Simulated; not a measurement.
# MoPd (P-6m2): cell relaxations under several functionals, by script

A script is to give cell relaxations under several functionals; the system is MoPd (P-6m2).

Program: an electronic-structure code through its Python package. The levels of theory stand in the script. These are calculated values, not measurements.

### 1 The system

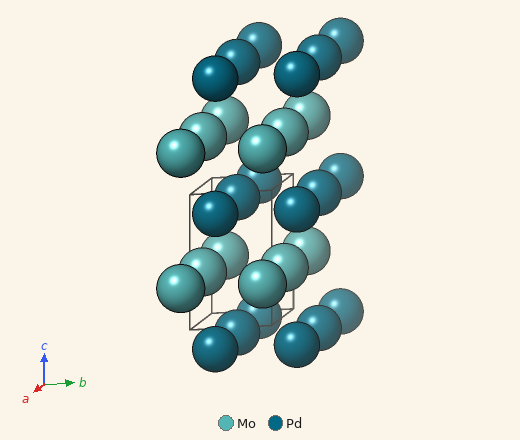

The structure that the script starts from, seen slightly off an axis (molybdenum teal, palladium blue). 3×2×2 cells are drawn. Atoms on cell faces are repeated.

The script holds or builds the structure itself.

### 2 The script

File lattice.py:

```python
import warnings

import dft
import numpy as np

def edges_and_angles(cell):
    cell = np.asarray(cell)
    a, b, c = np.linalg.norm(cell, axis=1)
    cosines = cell[1] @ cell[2] / (b * c), cell[0] @ cell[2] / (a * c), cell[0] @ cell[1] / (a * b)
    return (a, b, c, *np.degrees(np.arccos(cosines)))

warnings.simplefilter('ignore', dft.DeckWarning)

crystal = (
    dft.Lattice.of((2.793896, 0.0, 0.0), (-1.396948, 2.419585, 0.0), (0.0, 0.0, 4.566371))
    .atom('Mo', (2 / 3, 1 / 3, 0.5))
    .atom('Pd', (1 / 3, 2 / 3, 0.0))
)

base = crystal.calculation()
base = base.basis(600)
base = base.kpoints(density=5.1).occupations('Marzari-Vanderbilt', width=0.05)
base = base.relax(cell=True, force_tolerance=0.02)

levels = [('blyp', 'd3bj'), ('lda', 'none'), ('pbesol', 'd3bj')]
print('level            a       b       c    alpha   beta  gamma  V/atom  steps')
for name, dispersion in levels:
    seen = []
    run = base.functional(name, dispersion=dispersion).session().plan()
    out = run.execute(on_event=lambda e: seen.append(e) if e['event'] == 'relax_step' else None)
    cell = out.lattice.cell_ang
    label = name if dispersion == 'none' else f'{name}+{dispersion}'
    print('{:13s} {:7.4f} {:7.4f} {:7.4f} {:6.2f} {:6.2f} {:6.2f}'.format(label, *edges_and_angles(cell)), f'{abs(np.linalg.det(cell)) / len(out.lattice.sites):7.3f} {len(seen):5d}')
```

### 3 The run

On the command line:

```console
> python lattice.py
```

What it wrote:

```text
level            a       b       c    alpha   beta  gamma  V/atom  steps
blyp+d3bj      2.7502  2.7502  4.5282  90.00  90.00 120.00  14.830     5
lda            2.7275  2.7275  4.4799  90.00  90.00 120.00  14.431     6
pbesol+d3bj    2.7197  2.7197  4.4685  90.00  90.00 120.00  14.312     5
```

Run time: 60 s. Hardware: 1 thread of Intel Xeon 6975P-C (Granite Rapids), shared host; peak memory 0.58 GiB.

### 4 What each run gave

From the records of these 3 runs:

```tsv
run	functional	dispersion	energy (eV/atom)	final volume (Å³/atom)	pressure (GPa)	SCF cycles in all	CPU time (s)
1	blyp	d3bj	-5979.8694	14.83	-0.02	30	19
2	lda	none	-5843.7300	14.43	0.01	36	22
3	pbesol	d3bj	-5902.7434	14.31	-0.02	29	18
```

Energies are free energies F = E - TS of the smeared occupations. Totals hang on method, basis and potentials, so only like runs compare.

### 5 The relaxation of run 1, step by step

Step by step:

```csv
step,energy from step 1 (eV/cell),largest force component (eV/Å),pressure (GPa),volume (Å³)
1,0.0000,0.0000,-8.82,30.87
2,0.0577,0.0000,17.55,27.87
3,-0.0354,0.0000,-1.11,29.80
4,-0.0359,0.0000,-0.02,29.66
5,-0.0358,0.0000,-0.02,29.66
```

Step 1 is the start. Step 5 repeats the geometry before it on a plane-wave basis chosen anew for that cell, so its energy need not be comparable with the rows above. Step 2 was tried and not accepted.

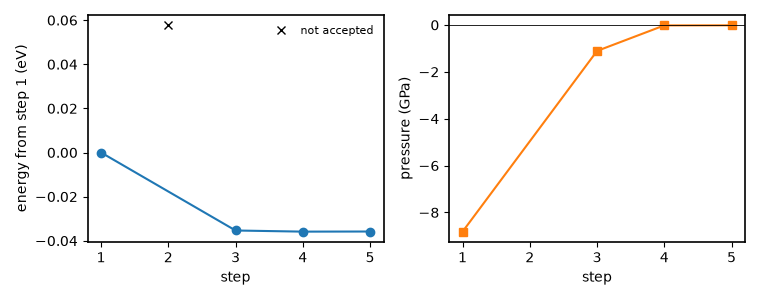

Energy and pressure along the relaxation.

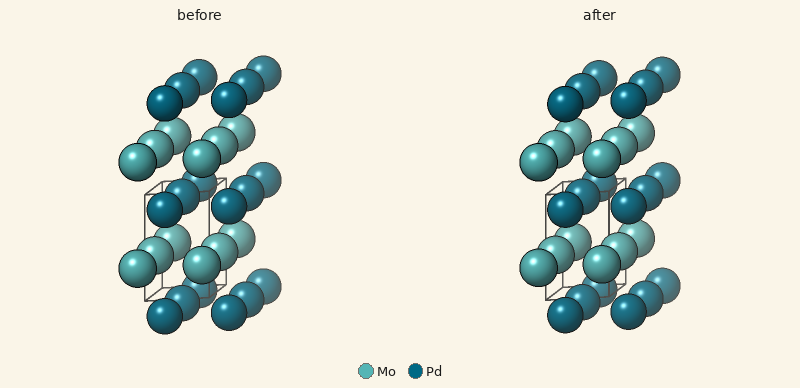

The structure before (left) and after (right) the relaxation, drawn at the same scale. The change is too small to see at this scale.

|  | before | after | change |
| --- | --- | --- | --- |
| a (Å) | 2.794 | 2.750 | -1.6 % |
| b (Å) | 2.794 | 2.750 | -1.6 % |
| c (Å) | 4.566 | 4.528 | -0.8 % |
| volume (Å³/atom) | 15.43 | 14.83 | -3.9 % |
| shortest distance (Å) | 2.794 | 2.750 | -1.6 % |
| space group (0.01 Å) | P-6m2 | P-6m2 | same |

Forces and stress were held to the start's 12 operations: a distortion of lower symmetry was not tested.

### 6 Path of the relaxation of run 3

Step by step:

| step | energy from step 1 (eV/cell) | largest force component (eV/Å) | pressure (GPa) | volume (Å³) |
| --- | --- | --- | --- | --- |
| 1 | 0.0000 | 0.0000 | -17.39 | 30.87 |
| 2 | -0.0181 | 0.0000 | 21.19 | 26.79 |
| 3 | -0.1300 | 0.0000 | -2.49 | 28.89 |
| 4 | -0.1321 | 0.0000 | -0.03 | 28.62 |
| 5 | -0.1320 | 0.0000 | -0.02 | 28.62 |

Step 1 is the start. Step 5 repeats the geometry before it on a plane-wave basis chosen anew for that cell, so its energy need not be comparable with the rows above.

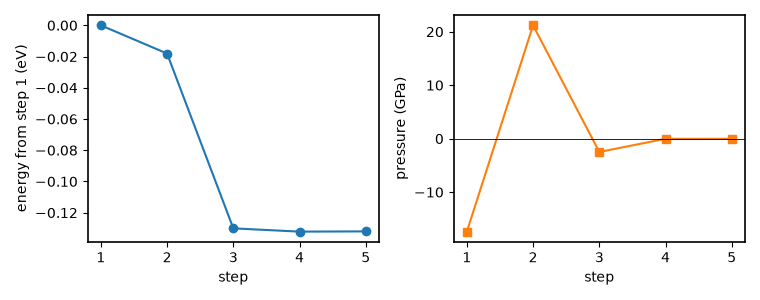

Energy and pressure along the relaxation.

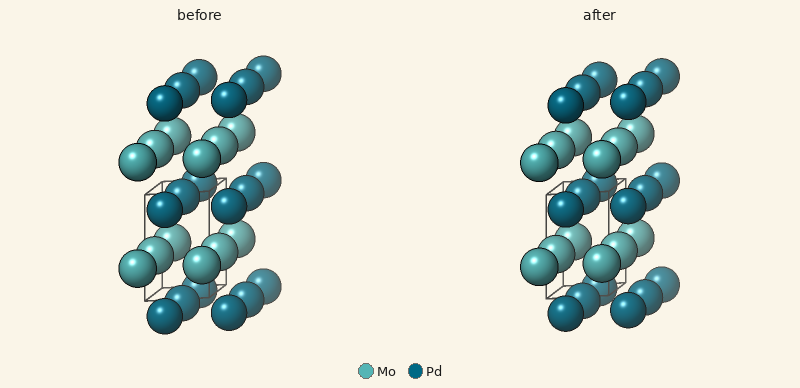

The structure before (left) and after (right) the relaxation, drawn at the same scale.

|  | before | after | change |
| --- | --- | --- | --- |
| a (Å) | 2.794 | 2.720 | -2.7 % |
| b (Å) | 2.794 | 2.720 | -2.7 % |
| c (Å) | 4.566 | 4.469 | -2.1 % |
| volume (Å³/atom) | 15.43 | 14.31 | -7.3 % |
| shortest distance (Å) | 2.794 | 2.720 | -2.7 % |
| space group (0.01 Å) | P-6m2 | P-6m2 | same |

The run keeps the 12 symmetry operations of the start, so it could not have lowered the symmetry.

### 7 Summary of results

```
      quantity                                             value
 runs compared                                                 3
relaxed volume  14.31 (pbesol d3bj) to 14.83 Å³/atom (blyp d3bj)
```

In words: From smallest to largest: PBEsol+D3BJ (14.31 Å³ an atom, -7.3 % against the start), LDA (14.43 Å³ an atom, -6.5 % against the start) and BLYP+D3BJ (14.83 Å³ an atom, -3.9 % against the start). The spread is 3.6 % in volume. In run 1, the volume shrank by 3.9 % over 2 moves, and the space group stayed P-6m2. In run 3, the volume shrank by 7.3 % over 3 moves, and the space group stayed P-6m2. What to keep in mind:
- The run is spin-unpolarised.
- Forces vanish by symmetry, so the ions can't move, and the end may be a saddle.
- BLYP and dispersion corrections can be off by several per cent in the lattices of metals, and by several GPa in the pressure at a fixed cell.
- The structure comes from a database of computed cells and needn't be a stable or known phase.
